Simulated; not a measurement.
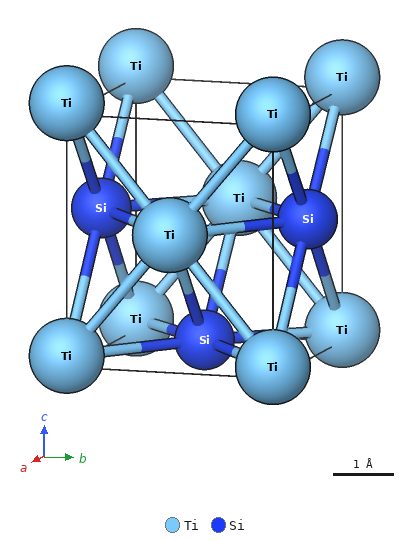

The structure as given in the input (ball-and-stick view of the cell 2 times as large as that of the calculation, set on its symmetry axes, seen slightly off an axis).

## Single-point calculation, with input and output: TiSi

- system: TiSi (Amm2, 2 atoms in the cell)
- method: DFT LDA, scalar-relativistic, plane waves, PAW, no spin polarisation

The structure derives from a Materials Project entry.

Input file:
```yaml
crystal:
  lattice:
    - [3.798949, 0.0, 0.0]
    - [0.0, 1.806697, 2.139481]
    - [0.0, -1.806697, 2.139481]
  atoms:
    - { symbol: Ti, position: [0.0, 0.044836, 0.044836] }
    - { symbol: Si, position: [0.5, 0.556664, 0.556664] }
basis:
  ecutwfc: 420
kpoints:
  mp_grid: { grid: [14, 20, 20] }
hamiltonian:
  xc: lda
scf:
  occupations: { method: gaussian, width: 0.15 }
output:
  forces: true
  stress: true
  eigenvalues: true
```

Launched with:
```bash
dft run input.yaml --threads 1 --pin off --max-ram 1228MiB --backend cpu --events-out ev --progress --plain --runs-dir out
```

Output:
```
Engine: dft, aarch64-unknown-linux-gnu
Pseudopotentials: kind: paw
Pseudopotential: Ti, paw, valence charge 12, recommended cutoff 420 eV (normal), Ti.paw
Pseudopotential: Si, paw, valence charge 4, recommended cutoff 420 eV (normal), Si.paw
Functional definition: SPW92
  exchange = slater_x
  correlation = pw_c
Crystal: 2 atoms, lattice volume = 29.369 Å³
Basis set: ecut = 420 eV, 573 PW (Γ)
Bands: 12, of which v1, the nominal top of the filled ones, is band 8 counted from 1 (7 counted from 0)
Symmetry: 4 space group operations
Space group: Amm2 (ITA 38), of the structure as read, at distance tolerance 3.1e-5 Å
k-points: 888 of 5600 (time reversal used)
Non-local potential: Ti, projectors of the file, l = 0: 3, l = 1: 2, l = 2: 3, l = 3: 1
Non-local potential: Si, projectors of the file, l = 0: 2, l = 1: 2, l = 2: 2
PAW form: soft (Blöchl's): semilocal exchange-correlation on the pseudo side does not see the compensation charge
PAW frozen core: Ti, regenerated for the run's functional, and the local potential with it (the file was generated under x = pbe(κ = 0.804, μ = 0.2195149727645171), c = pbe(β = 0.06672455060314922))
PAW frozen core: Si, regenerated for the run's functional, and the local potential with it (the file was generated under x = pbe(κ = 0.804, μ = 0.2195149727645171), c = pbe(β = 0.06672455060314922))
PAW one-centre angular grid: Ti, 590 points (default); XC on 64 Gauss nodes
PAW one-centre angular grid: Si, 110 points (default); XC on 64 Gauss nodes
Initial density: superposition of atomic densities (neutral atoms: chi_scale 0, normalization atom), corrected by the library's trained network
Initial wavefunctions: pseudopotential atomic-orbital guess
Functional: x = slater, c = lda
SCF iter   1: F=—  HF=-3060.169318 eV  |F-HF|=—  |Δ(HF+E_count)|=         —  Δρ=6.41e-3  dr2=6.40e-3  ethr=1.77e-3  ⟨swp⟩=5.0  Hψ=57209  notcnv=0
preconditioner: auto → none  [metal: Δε(μ)=0.001 eV  Ē_g=6.115 eV  σ=0.150 eV  W_gap=0.00  n_scr=6 (ndim 8)  ℏωp=19.4 eV  f_vac=0.000  D(μ)=1.20/eV (n_scr^D=6)  sad-step TF]
SCF iter   2: F=—  HF=-3060.167785 eV  |F-HF|=—  |Δ(HF+E_count)|=   1.53e-3  Δρ=3.47e-3  dr2=2.02e-3  ethr=4.00e-5  ⟨swp⟩=1.0  Hψ=17781  notcnv=0
SCF iter   3: F=—  HF=-3060.167302 eV  |F-HF|=—  |Δ(HF+E_count)|=   4.83e-4  Δρ=3.03e-4  dr2=1.76e-5  ethr=1.26e-5  ⟨swp⟩=2.0  Hψ=14155  notcnv=0
SCF iter   4: F=—  HF=-3060.167299 eV  |F-HF|=—  |Δ(HF+E_count)|=   2.98e-6  Δρ=5.53e-5  dr2=1.01e-6  ethr=1.10e-7  ⟨swp⟩=2.9  Hψ=17867  notcnv=0
iter 5 did not close the SCF: its close was put off for the readings that it lacked (scf_convergence_deferred on its scf_iter line)
SCF iter   5: F=-3060.167298 eV  HF=-3060.167298 eV  |F-HF|=7.52e-9  |Δ(HF+E_count)|=   3.63e-7  Δρ=1.05e-5  dr2=3.03e-8  ethr=6.32e-9  ⟨swp⟩=2.1  Hψ=16464  notcnv=0
SCF iter   6: F=-3060.167298 eV  HF=-3060.167298 eV  |F-HF|=2.44e-10  |Δ(HF+E_count)|=   5.06e-9  Δρ=1.78e-6  dr2=6.60e-10  ethr=1.90e-10  ⟨swp⟩=2.0  Hψ=34297  notcnv=0
SCF 1 converged in 6 iterations: F = -3060.167298 eV  dr2 = 6.60e-10
  greatest PAW one-centre occupation: 0.999 electrons in one spin orbital (limit 2), on the Ti atom at site 0 (counted from 0), in its partial waves of l = 0
SCF converged after 6 iterations
Free energy (F): -3060.167298 eV
Harris-Foulkes:  -3060.167298 eV  (|F-HF|=2.44e-10)
Internal energy: -3060.153687 eV  (E = F + TS)
E sigma→0 (E₀):  -3060.160493 eV
Entropy (-TS):   -0.013611 eV (-6.806 meV/atom)
Fermi energy:    12.997453 eV
--- Per-component energies (eV) ---
  E_band       = -131.081574
  E_kinetic    = 316.388660
  E_local      = -965.360222  (includes V_loc(G=0)·N_el)
  E_nonlocal   = 38.872915
  E_hartree    = 412.763145
  E_xc         = -153.418622
  E_vxc        = -171.340028  (∫ρ·V_xc dr)
  E_paw        = -1485.453254  (= ΣΔE_a)
  E_vpaw       = -175.169587  (= ΣTr[D̂ρ^β])
  E_aug_tail   = 0.000116  (compensation charges beyond the density's cutoff)
  E_ewald      = -1224.356707
  E_core_change = 0.410281  (= ΣΔE_core)
  E_smearing   = -0.013611  (= −TS)
  E_closure    = 0.000000  (closes the sum)
  Σ components = -3060.167298   (vs F -3060.167298, Δ=0.00e0)
--- Forces (eV/Å), atoms counted from 1 ---
  atom   1  Ti    -0.00000000     0.00000000     0.02789277
  atom   2  Si     0.00000000    -0.00000000    -0.02788386
  max |Σ_I F_I| component: 8.92e-6 eV/Å
--- Stress (GPa, compression-positive) ---
       -7.759234      -0.000000      -0.000000
       -0.000000      -7.624246       0.000000
       -0.000000       0.000000      -8.504470
  P = ⅓ Tr σ = -7.9626 GPa (-79.626 kbar)
--- Band table (eV; the first three rows and the last of 888) ---
  k-point 0: bands = ["-43.1009", "-19.8180", "-19.4156", "-19.3020", "1.4107", "10.6533", "11.4684", "11.9406", "14.6135", "15.3088", "15.7636", "18.1072"]
  k-point 1: bands = ["-43.0992", "-19.8162", "-19.4220", "-19.3087", "1.4608", "10.6937", "11.4276", "11.9414", "14.6667", "15.3173", "15.7036", "17.8316"]
  k-point 2: bands = ["-43.0943", "-19.8112", "-19.4458", "-19.3228", "1.6106", "10.8072", "11.3145", "11.9251", "14.8091", "15.3530", "15.5471", "17.0499"]
  k-point 887: bands = ["-42.9651", "-19.8571", "-19.7757", "-19.7146", "8.1839", "9.2362", "9.7745", "9.7790", "15.0955", "15.5473", "15.8629", "17.0495"]
```

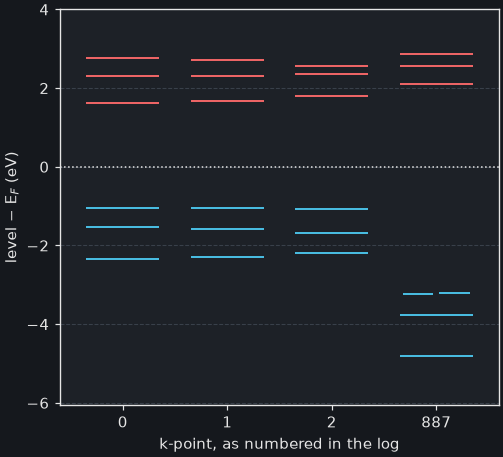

Kohn–Sham levels near the Fermi level (dotted) at the few k-points that the log prints; levels within 0.02 eV of each other stand side by side. The system is metallic on the full mesh.

Summary:

```tsv
quantity	value
outcome	converged
space group (tolerance 0.01 Å)	Amm2 (38)
electrons treated	16
free energy	−3060.1673 eV
Fermi energy	12.997 eV
gap on the k-point mesh	none (metallic)
pressure	−7.96 GPa
largest force (length of the vector)	0.028 eV/Å
hardware	1 thread of an Arm (aarch64) CPU, shared host
wall time	52 s
peak memory	0.67 GiB
```

The cell is under a tension of 8.0 GPa at this level, so it is not at its equilibrium volume.
